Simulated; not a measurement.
## Magnetic state of Li2MnO2 from several starts

A self-consistent run ends on one state, which hangs on the start. Several orders of Li2MnO2 are therefore started and their energies compared.

Method: PBEsol with U = 4 eV on Mn d; plane-wave spin-polarised DFT, collinear, PAW, self-consistent single point; PAW set soft_1.

## Step 1: The structure

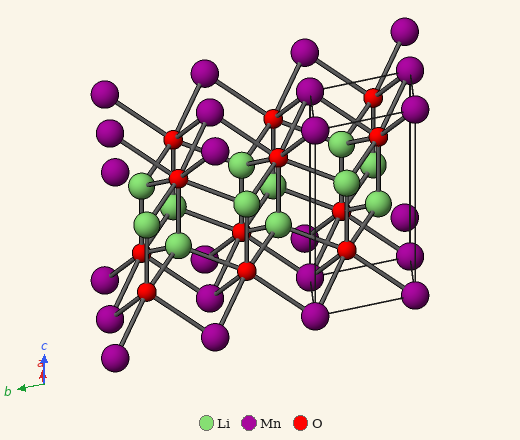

The starting structure, seen from a free direction (lithium green, manganese purple, oxygen red). 2×3×1 cells are drawn. Bonds to atoms that aren't drawn are left out. Some periodic images of atoms are drawn too.

As a file:

```cif
data_structure
_symmetry_space_group_name_H-M 'P-3m1'
_symmetry_Int_Tables_number 164
_cell_length_a 3.1950
_cell_length_b 3.1950
_cell_length_c 5.3030
_cell_angle_alpha 90.000
_cell_angle_beta 90.000
_cell_angle_gamma 120.000
_cell_volume 46.88
loop_
_atom_site_label
_atom_site_type_symbol
_atom_site_symmetry_multiplicity
_atom_site_Wyckoff_symbol
_atom_site_fract_x
_atom_site_fract_y
_atom_site_fract_z
_atom_site_occupancy
Li1 Li 2 d 0.66667 0.33333 0.39100 1
Mn1 Mn 1 a 0.00000 0.00000 0.00000 1
O1 O 2 d 0.33333 0.66667 0.24900 1
```

## Step 2: Start 1: ferro +

The density is converged from the given moments; the state reached depends on that start.

All moments start parallel, the simplest order.

input.yaml

```yaml
crystal:
  lattice:
    - [3.195, 0.0, 0.0]
    - [-1.5975, 2.7669511651, 0.0]
    - [0.0, 0.0, 5.303]
  atoms:
    - { symbol: Li, position: [0.6666666667, 0.3333333333, 0.391] }
    - { symbol: Li, position: [0.3333333333, 0.6666666667, 0.609] }
    - { symbol: Mn, position: [0.0, 0.0, 0.0], spin: 4.5 }
    - { symbol: O, position: [0.3333333333, 0.6666666667, 0.249] }
    - { symbol: O, position: [0.6666666667, 0.3333333333, 0.751] }
magnetization:
  spin_polarized: true
kpoints:
  mp_grid: { grid: [10, 10, 6] }
hamiltonian:
  xc: pbesol
  hubbard:
    sites: [{ species: Mn, l: d, u_eff: 4.0 }]
    projectors: ortho-atomic
  pseudopotentials: { kind: paw, paw: { folder: soft_1 }, xc_functional: pbe }
scf:
  occupations: { method: fermi_dirac, width: 0.05 }
checkpoint:
  write: ground.run
  compress: false
  write_wavefunctions: false
  write_every: 100000
```

The run is started by

```sh
dft run input.yaml --threads 4 --pin off --max-ram 8192MiB --backend cpu --events-out ev --progress --plain --runs-dir out
```

Numbers of over 12 decimals in the logs are rounded to 6 here.

Log:

```text
Engine: dft, aarch64-unknown-linux-gnu
Pseudopotentials: kind: paw
Pseudopotential: Li, paw, valence charge 3, recommended cutoff 420 eV (normal), soft_1/Li.paw
Pseudopotential: Mn, paw, valence charge 15, recommended cutoff 420 eV (normal), soft_1/Mn.paw
Pseudopotential: O, paw, valence charge 6, recommended cutoff 420 eV (normal), soft_1/O.paw
Functional definition: PBEsol
  exchange = pbesol_x
  correlation = pbesol_c
Crystal: 5 atoms, lattice volume = 46.881 Å³
Basis set: ecut = 420 eV, 917 PW (Γ)
Bands: 24, of which v1, the nominal top of the filled ones, is band 17 counted from 1 (16 counted from 0)
Symmetry: 12 space group operations
Space group: P-3m1 (ITA 164), of the structure as read, at distance tolerance 3.6e-5 Å
Magnetic group: BNS 164.85 (UNI 1315), of the structure as read, at distance tolerance 3.6e-5 Å
k-points: 72 of 600
Non-local potential: Li, projectors of the file, l = 0: 3, l = 1: 2, l = 2: 1
Non-local potential: Mn, projectors of the file, l = 0: 3, l = 1: 2, l = 2: 3, l = 3: 1
Non-local potential: O, projectors of the file, l = 0: 2, l = 1: 2, l = 2: 1
PAW form: soft (Blöchl's): semilocal exchange-correlation on the pseudo side does not see the compensation charge
PAW frozen core: Mn, regenerated for the run's functional, and the local potential with it (the file was generated under x = pbe(κ = 0.804, μ = 0.219515), c = pbe(β = 0.066725))
PAW frozen core: O, regenerated for the run's functional, and the local potential with it (the file was generated under x = pbe(κ = 0.804, μ = 0.219515), c = pbe(β = 0.066725))
PAW one-centre angular grid: Li, 110 points (default); XC on 64 Gauss nodes
PAW one-centre angular grid: Mn, 590 points (default); XC on 64 Gauss nodes
PAW one-centre angular grid: O, 110 points (default); XC on 64 Gauss nodes
Initial density: superposition of atomic densities (chi_scale 0.1, normalization cell, long waves kept (reshape's long-wave potential 0.19 eV rms))
Starting moments: Σ|m| = 4.5 μB on 1 of 5 sites
Initial wavefunctions: pseudopotential atomic-orbital guess
Functional: x = pbesol(κ = 0.804, μ = 0.123457), c = pbesol(β = 0.046)
SCF iter   1: F=—  HF=-5400.763199 eV  |F-HF|=—  |Δ(HF+E_count)|=         —  Δρ=9.95e-2 (↑9.95e-2 ↓9.40e-2)  dr2=1.33e1  dr2_m=2.46e-1  M=4.998 μB ∫|m|=4.998 μB  β_m=1.00  ethr=3.10e-3  ⟨swp⟩=5.1  Hψ=13091  notcnv=0
preconditioner: auto → Resta (q_TF=auto, 2.573 Å⁻¹)  ε∞=5.1  [insulator: Δε(μ)=0.324 eV  Ē_g=12.264 eV  σ=0.050 eV  W_gap=0.91  n_scr=22 (ndim 8)  ℏωp=24.9 eV  f_vac=0.000  D(μ)=0.05/eV (n_scr^D=0)  ε∞_Penn≈5.1]
spin=Collinear: Resta preconditioning applied to the charge; magnetization (m = ρ↑ − ρ↓) channel mixes plain (no charge-response kernel on spin).
SCF iter   2: F=—  HF=-5398.587069 eV  |F-HF|=—  |Δ(HF+E_count)|=    2.18e0  Δρ=5.19e-2 (↑5.19e-2 ↓2.04e-2)  dr2=1.25e0  dr2_m=3.34e-1  M=5.000 μB ∫|m|=5.000 μB  β_m=1.00  ethr=3.10e-3  ⟨swp⟩=3.0  Hψ=8222  notcnv=0  defer=253
SCF iter   3: F=—  HF=-5398.374557 eV  |F-HF|=—  |Δ(HF+E_count)|=   2.13e-1  Δρ=1.69e-2 (↑1.69e-2 ↓1.38e-2)  dr2=4.10e-1  dr2_m=9.67e-3  M=5.000 μB ∫|m|=5.000 μB  β_m=1.00  ethr=3.10e-3  ⟨swp⟩=2.2  Hψ=4908  notcnv=0  defer=252
SCF iter   4: F=—  HF=-5398.364702 eV  |F-HF|=—  |Δ(HF+E_count)|=   9.86e-3  Δρ=7.45e-3 (↑7.45e-3 ↓4.67e-3)  dr2=3.94e-2  dr2_m=2.98e-3  M=5.000 μB ∫|m|=5.000 μB  β_m=0.30  ethr=1.24e-3  ⟨swp⟩=2.6  Hψ=5665  notcnv=0  defer=252
Mixer restart at iter 4: flushing history
spin-set hold released at iteration 4 (site moments contracting): the magnetisation degrees of freedom join the quasi-Newton model from the next iteration; the mixer history was flushed
SCF iter   5: F=—  HF=-5398.408716 eV  |F-HF|=—  |Δ(HF+E_count)|=   4.40e-2  Δρ=4.89e-3 (↑4.89e-3 ↓3.48e-3)  dr2=2.17e-2  dr2_m=1.33e-3  M=5.000 μB ∫|m|=5.000 μB  β_m=0.63  ethr=1.19e-4  ⟨swp⟩=2.2  Hψ=4620  notcnv=0  defer=252
SCF iter   6: F=—  HF=-5398.455350 eV  |F-HF|=—  |Δ(HF+E_count)|=   4.66e-2  Δρ=1.47e-3 (↑1.47e-3 ↓1.03e-3)  dr2=2.33e-3  dr2_m=1.67e-4  M=5.000 μB ∫|m|=5.000 μB  β_m=0.65  ethr=6.58e-5  ⟨swp⟩=2.0  Hψ=6411  notcnv=0  defer=252
SCF iter   7: F=—  HF=-5398.455696 eV  |F-HF|=—  |Δ(HF+E_count)|=   3.46e-4  Δρ=5.48e-4 (↑5.48e-4 ↓4.09e-4)  dr2=3.29e-4  dr2_m=1.58e-5  M=5.000 μB ∫|m|=5.000 μB  β_m=0.79  ethr=7.06e-6  ⟨swp⟩=2.5  Hψ=5339  notcnv=0  defer=252
SCF iter   8: F=—  HF=-5398.455888 eV  |F-HF|=—  |Δ(HF+E_count)|=   1.91e-4  Δρ=3.25e-4 (↑2.33e-4 ↓3.25e-4)  dr2=1.45e-4  dr2_m=1.25e-6  M=5.000 μB ∫|m|=5.000 μB  β_m=0.74  ethr=9.96e-7  ⟨swp⟩=2.0  Hψ=4463  notcnv=0  defer=252
SCF iter   9: F=—  HF=-5398.455891 eV  |F-HF|=—  |Δ(HF+E_count)|=   3.75e-6  Δρ=7.89e-5 (↑7.89e-5 ↓7.76e-5)  dr2=1.37e-5  dr2_m=1.00e-7  M=5.000 μB ∫|m|=5.000 μB  β_m=0.87  ethr=4.38e-7  ⟨swp⟩=2.1  Hψ=4443  notcnv=0  defer=252
SCF iter  10: F=—  HF=-5398.455894 eV  |F-HF|=—  |Δ(HF+E_count)|=   2.98e-6  Δρ=1.40e-5 (↑1.33e-5 ↓1.40e-5)  dr2=5.32e-7  dr2_m=1.37e-9  M=5.000 μB ∫|m|=5.000 μB  β_m=0.93  ethr=4.15e-8  ⟨swp⟩=2.2  Hψ=4143  notcnv=0  defer=252
SCF iter  11: F=-5398.455895 eV  HF=-5398.455895 eV  |F-HF|=6.90e-9  |Δ(HF+E_count)|=   2.75e-7  Δρ=3.77e-6 (↑3.70e-6 ↓3.77e-6)  dr2=3.09e-8  dr2_m=7.00e-11  M=5.000 μB ∫|m|=5.000 μB  ethr=3.03e-10  ⟨swp⟩=2.2  Hψ=6449  notcnv=0
SCF 1 converged in 11 iterations: F = -5398.455895 eV  dr2 = 3.09e-8
  greatest PAW one-centre occupation: 1.000 electrons in one spin orbital (limit 2), on the Mn atom at site 2 (counted from 0), in its partial waves of l = 1
SCF converged after 11 iterations
Magnetization: 5.0000 μB (19.0000 up, 14.0000 down)
Absolute magnetization: 5.0003 μB (∫|ρ↑−ρ↓|, with the PAW one-centre terms)
Spin contamination: 0.0055 ħ² per cell (⟨S²⟩ above its minimum at these occupations)
Per-site moments (μB) at R_I (Å): [(0.00427281, 0.787495), (0.00427281, 0.7874955), (4.295455, 0.935771), (0.077511, 0.7874955), (0.077511, 0.787495)]
Free energy (F): -5398.455895 eV
Harris-Foulkes:  -5398.455895 eV  (|F-HF|=6.90e-9)
Internal energy: -5398.455895 eV  (E = F + TS)
E sigma→0 (E₀):  -5398.455895 eV
Fermi energy:    8.748141 eV
--- Per-component energies (eV) ---
  E_band       = -477.616757
  E_kinetic    = 683.423150
  E_local      = -3509.225949  (includes V_loc(G=0)·N_el)
  E_nonlocal   = 538.260839
  E_hartree    = 1318.952779
  E_xc         = -266.180354
  E_vxc        = -341.870085  (∫ρ·V_xc dr)
  E_hubbard    = 0.536540  (on-site DFT+U / exact-exchange correction)
  E_vhub       = -9.452822  (the Hubbard potential's part of the band-sum identity)
  E_paw        = -1662.748962  (= ΣΔE_a)
  E_vpaw       = -476.661763  (= ΣTr[D̂ρ^β])
  E_aug_tail   = 0.002223  (compensation charges beyond the density's cutoff)
  E_ewald      = -2501.716387
  E_core_change = 0.240226  (= ΣΔE_core)
  E_smearing   = -0.000000  (= −TS)
  E_closure    = -0.000000  (closes the sum)
  Σ components = -5398.455895   (vs F -5398.455895, Δ=0.00e0)
Occupation matrices written to <dir>
```

Run time: 3.1 s. Hardware: 4 threads of Arm Neoverse V1, shared host; peak memory 0.43 GiB; 11 s of CPU time.

Site moment by atom:

| atom | site moment (μB) |
| --- | --- |
| Li1 | 0.00 |
| Li2 | 0.00 |
| Mn3 | 4.30 |
| O4 | 0.08 |
| O5 | 0.08 |

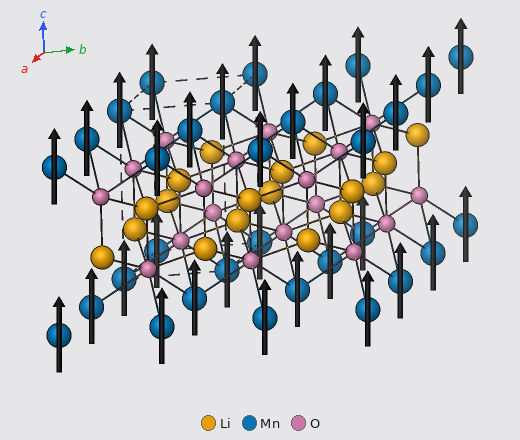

Site moment as arrows, the longest 4.30 μB. Up and down stand for the sign. Arrows give size and sign along the axis of quantisation, drawn up and down the page. Bonds to atoms that aren't drawn are left out. 3×3×1 cells are drawn. Some periodic images of atoms are drawn too.

The run ends ferromagnetic, with moments up to 4.30 μB.

## Step 3: Order 2, typed as antiferro q=(1/2,0,1/2) +−

Wavevectors q are in fractions of the reciprocal vectors of the first cell as typed.

Opposed moments come next.

The shells start from the occupation matrices of the lowest run so far, in the hope that the orders share one orbital state.

The cell is doubled to 10 atoms to hold this order.

input.yaml

```yaml
crystal:
  lattice:
    - [6.39, 0.0, 0.0]
    - [-1.5975, 2.7669511651, 0.0]
    - [3.195, 0.0, 5.303]
  atoms:
    - { symbol: Li, position: [0.1378333333, 0.3333333333, 0.391] }
    - { symbol: Li, position: [0.6378333333, 0.3333333333, 0.391] }
    - { symbol: Li, position: [0.8621666666, 0.6666666667, 0.609] }
    - { symbol: Li, position: [0.3621666666, 0.6666666667, 0.609] }
    - { symbol: Mn, position: [0.0, 0.0, 0.0], spin: 4.5 }
    - { symbol: Mn, position: [0.5, 0.0, 0.0], spin: -4.5 }
    - { symbol: O, position: [0.0421666666, 0.6666666667, 0.249] }
    - { symbol: O, position: [0.5421666666, 0.6666666667, 0.249] }
    - { symbol: O, position: [0.9578333334, 0.3333333333, 0.751] }
    - { symbol: O, position: [0.4578333333, 0.3333333333, 0.751] }
magnetization:
  spin_polarized: true
kpoints:
  mp_grid: { grid: [10, 10, 10] }
hamiltonian:
  xc: pbesol
  hubbard:
    occupation_matrices:
      a2_more:
        matrix:
          - [0.998, 0.0, 0.0, 0.0, 0.0]
          - [0.0, 0.9969, 0.0, 0.0, -0.0008]
          - [0.0, 0.0, 0.9969, -0.0008, 0.0]
          - [0.0, 0.0, -0.0008, 0.9974, 0.0]
          - [0.0, -0.0008, 0.0, 0.0, 0.9974]
      a2_less:
        matrix:
          - [0.0299, 0.0, 0.0, 0.0, 0.0]
          - [0.0, 0.0718, 0.0, 0.0, 0.0283]
          - [0.0, 0.0, 0.0718, 0.0283, 0.0]
          - [0.0, 0.0, 0.0283, 0.051, 0.0]
          - [0.0, 0.0283, 0.0, 0.0, 0.051]
    sites:
      - { site: 4, l: d, u_eff: 4.0, starting_ns: [{ spin: up, occupation_matrix: a2_more }, { spin: down, occupation_matrix: a2_less }] }
      - { site: 5, l: d, u_eff: 4.0, starting_ns: [{ spin: up, occupation_matrix: a2_less }, { spin: down, occupation_matrix: a2_more }] }
    projectors: ortho-atomic
  pseudopotentials: { kind: paw, paw: { folder: soft_1 }, xc_functional: pbe }
scf:
  occupations: { method: fermi_dirac, width: 0.05 }
  lower_state_search: "off"
checkpoint:
  write: ground.run
  compress: false
  write_wavefunctions: false
  write_every: 100000
```

Log:

```text
[...]
Crystal: 10 atoms, lattice volume = 93.761 Å³
Basis set: ecut = 420 eV, 1833 PW (Γ)
Bands: 48, of which v1, the nominal top of the filled ones, is band 33 counted from 1 (32 counted from 0)
Symmetry: 4 space group operations
[...]
k-points: 282 of 1000
[...]
Starting moments: Σ|m| = 9 μB on 2 of 10 sites
Starting magnetic order: antiferromagnet; a translation exchanges its spin sublattices: spin-degenerate at every k-point
[...]
the translation (0.5, 0, 0) carries every atom to within crystal.symmetry.tolerance of an atom of its element with the starting moment reversed, but both spin channels are solved: the dense FFT box has an odd point count along it
SCF iter   1: F=—  HF=-10801.781256 eV  |F-HF|=—  |Δ(HF+E_count)|=         —  Δρ=9.81e-2 (↑9.81e-2 ↓9.81e-2)  dr2=2.90e1  dr2_m=1.91e-1  M=-0.000 μB ∫|m|=8.946 μB  β_m=1.00  ethr=3.10e-3  ⟨swp⟩=5.4  Hψ=98005  notcnv=0  defer=573
[...]
SCF iter  12: F=-10796.957748 eV  HF=-10796.957748 eV  |F-HF|=2.22e-9  |Δ(HF+E_count)|=   2.20e-8  Δρ=1.32e-6 (↑1.32e-6 ↓1.09e-6)  dr2=4.97e-9  dr2_m=1.26e-10  M=0.000 μB ∫|m|=9.701 μB  ethr=1.52e-10  ⟨swp⟩=2.0  Hψ=47851  notcnv=0
SCF 1 converged in 12 iterations: F = -10796.957748 eV  dr2 = 4.97e-9
[...]
SCF converged after 12 iterations
Magnetization: 0.0000 μB (33.0000 up, 33.0000 down)
Absolute magnetization: 9.7011 μB (∫|ρ↑−ρ↓|, with the PAW one-centre terms)
[...]
Per-site moments (μB) at R_I (Å): [(0.00377172, 0.787495), (-0.00377163, 0.787495), (0.00377172, 0.7874955), (-0.00377163, 0.7874955), (4.289388, 0.935771), (-4.289387, 0.935771), (0.025734, 0.7874955), (-0.025733, 0.7874955), (0.025734, 0.787495), (-0.025733, 0.787495)]
Free energy (F): -10796.957748 eV
[...]
Internal energy: -10796.957748 eV  (E = F + TS)
E sigma→0 (E₀):  -10796.957748 eV
Fermi energy:    8.881769 eV
[...]
--- Specified on-site occupations, and those of the state reported ---
  electrons in the specified blocks: 10.5242 specified, 10.5239 found
  site 4 (l=d) ↓: largest change of an orbital's occupation 0.0034; electrons 0.2755 specified, 0.2786 found; spectral distance 0.0021
  site 5 (l=d) ↑: largest change of an orbital's occupation 0.0034; electrons 0.2755 specified, 0.2786 found; spectral distance 0.0021
[...]
Occupation matrices written to <dir>
```

Run time: 48 s. Hardware: 4 threads; peak memory 2.1 GiB.

Site moment by atom:

| atom | site moment (μB) |
| --- | --- |
| Li1 | 0.00 |
| Li2 | 0.00 |
| Li3 | 0.00 |
| Li4 | 0.00 |
| Mn5 | 4.29 |
| Mn6 | -4.29 |
| O7 | 0.03 |
| O8 | -0.03 |
| O9 | 0.03 |
| O10 | -0.03 |

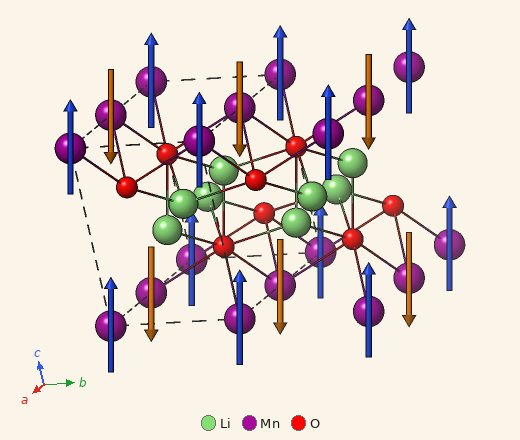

Site moment as arrows, the longest 4.29 μB. Up and down stand for the sign. Arrows give size and sign along the axis of quantisation, drawn up and down the page. The two directions have two colours. Bonds to atoms that aren't drawn are left out. 1×2×1 cells are drawn. Some periodic images of atoms are drawn too.

The run ends antiferromagnetic, with moments up to 4.29 μB, 4.60 meV an atom below the first run in free energy.

## Step 4: Order 3, typed as antiferro q=(0,0,1/2) +−

A self-consistent run from these starting moments shows which magnetic state they lead to.

To compare like with like, the orbital state of the lowest run so far is carried over.

This order needs a doubled cell of 10 atoms.

This run holds the same structure in another cell (a 6.390 → 3.195 Å, c 6.191 → 10.606 Å, α 105.0 → 90.0°, β 58.9 → 90.0°).

input.yaml

```yaml
crystal:
  lattice:
    - [3.195, 0.0, 0.0]
    - [-1.5975, 2.7669511651, 0.0]
    - [0.0, 0.0, 10.606]
  atoms:
    - { symbol: Li, position: [0.6666666667, 0.3333333333, 0.1955] }
    - { symbol: Li, position: [0.6666666667, 0.3333333333, 0.6955] }
    - { symbol: Li, position: [0.3333333333, 0.6666666667, 0.3045] }
    - { symbol: Li, position: [0.3333333333, 0.6666666667, 0.8045] }
    - { symbol: Mn, position: [0.0, 0.0, 0.0], spin: 4.5 }
    - { symbol: Mn, position: [0.0, 0.0, 0.5], spin: -4.5 }
    - { symbol: O, position: [0.3333333333, 0.6666666667, 0.1245] }
    - { symbol: O, position: [0.3333333333, 0.6666666667, 0.6245] }
    - { symbol: O, position: [0.6666666667, 0.3333333333, 0.3755] }
    - { symbol: O, position: [0.6666666667, 0.3333333333, 0.8755] }
magnetization:
  spin_polarized: true
kpoints:
  mp_grid: { grid: [10, 10, 3] }
hamiltonian:
  xc: pbesol
  hubbard:
    occupation_matrices:
      a2_more:
        matrix:
          - [0.9975, -0.0004, -0.0003, 0.0002, 0.0004]
          - [-0.0004, 0.9963, 0.0002, -0.0002, -0.0003]
          - [-0.0003, 0.0002, 0.996, 0.0, -0.0002]
          - [0.0002, -0.0002, 0.0, 0.9965, 0.0002]
          - [0.0004, -0.0003, -0.0002, 0.0002, 0.9968]
      a2_less:
        matrix:
          - [0.0315, 0.0011, 0.0006, 0.0, 0.0001]
          - [0.0011, 0.0727, -0.0012, 0.0003, 0.0276]
          - [0.0006, -0.0012, 0.0741, 0.0272, 0.0003]
          - [0.0, 0.0003, 0.0272, 0.0501, 0.0]
          - [0.0001, 0.0276, 0.0003, 0.0, 0.0501]
    sites:
      - { site: 4, l: d, u_eff: 4.0, starting_ns: [{ spin: up, occupation_matrix: a2_more }, { spin: down, occupation_matrix: a2_less }] }
      - { site: 5, l: d, u_eff: 4.0, starting_ns: [{ spin: up, occupation_matrix: a2_less }, { spin: down, occupation_matrix: a2_more }] }
    projectors: ortho-atomic
  pseudopotentials: { kind: paw, paw: { folder: soft_1 }, xc_functional: pbe }
scf:
  occupations: { method: fermi_dirac, width: 0.05 }
  lower_state_search: "off"
checkpoint:
  write: ground.run
  compress: false
  write_wavefunctions: false
  write_every: 100000
```

Log:

```text
[...]
Free energy (F): -10796.913873 eV
[...]
Internal energy: -10796.913873 eV  (E = F + TS)
E sigma→0 (E₀):  -10796.913873 eV
Fermi energy:    8.839119 eV
[...]
--- Specified on-site occupations, and those of the state reported ---
  electrons in the specified blocks: 10.5232 specified, 10.5267 found
[...]
Occupation matrices written to <dir>
[key lines of the parts left out:]
SCF converged after 11 iterations
Magnetization: 0.0000 μB (33.0000 up, 33.0000 down)
```

It took 13 s on 4 threads; peak memory 1.2 GiB; 51 s of CPU time.

Site moment by atom:

| atom | site moment (μB) |
| --- | --- |
| Li1 | 0.00 |
| Li2 | 0.00 |
| Li3 | 0.00 |
| Li4 | 0.00 |
| Mn5 | 4.29 |
| Mn6 | -4.29 |
| O7 | 0.08 |
| O8 | -0.08 |
| O9 | -0.08 |
| O10 | 0.08 |

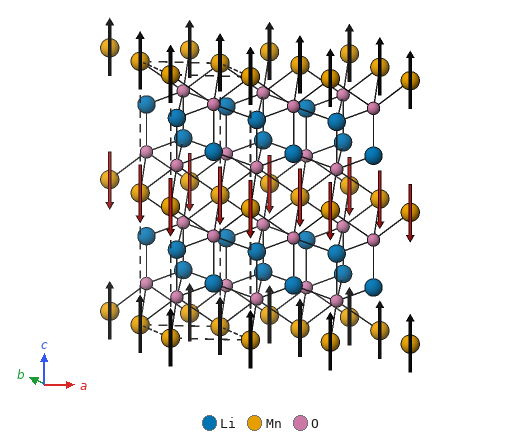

Site moment as arrows, the longest 4.29 μB. Up and down stand for the sign. Arrows give size and sign along the axis of quantisation, drawn up and down the page. The two directions have two colours. Bonds to atoms that aren't drawn are left out. 3×2×1 cells are drawn. Some periodic images of atoms are drawn too.

The run ends antiferromagnetic, with moments up to 4.29 μB, 0.208 meV an atom below the first run in free energy.

[end of part 1 of 2]

[Logs and program files are shortened in this print: banners, set-up blocks, solver, clock and traceback lines can be left out without a mark of their own.]

[Logs are printed without paths, hosts, clocks, repeated set-up lines and the standing remarks that a program may print on its own settings, such as how far it seeks lower states.]

[Hosts, paths, dates, database ids (printed as entryN), source tags and the programs' standing remarks are cut or masked in the printed files.]

[Where a cell is said to come from a database of computed structures, the database is the Materials Project.]
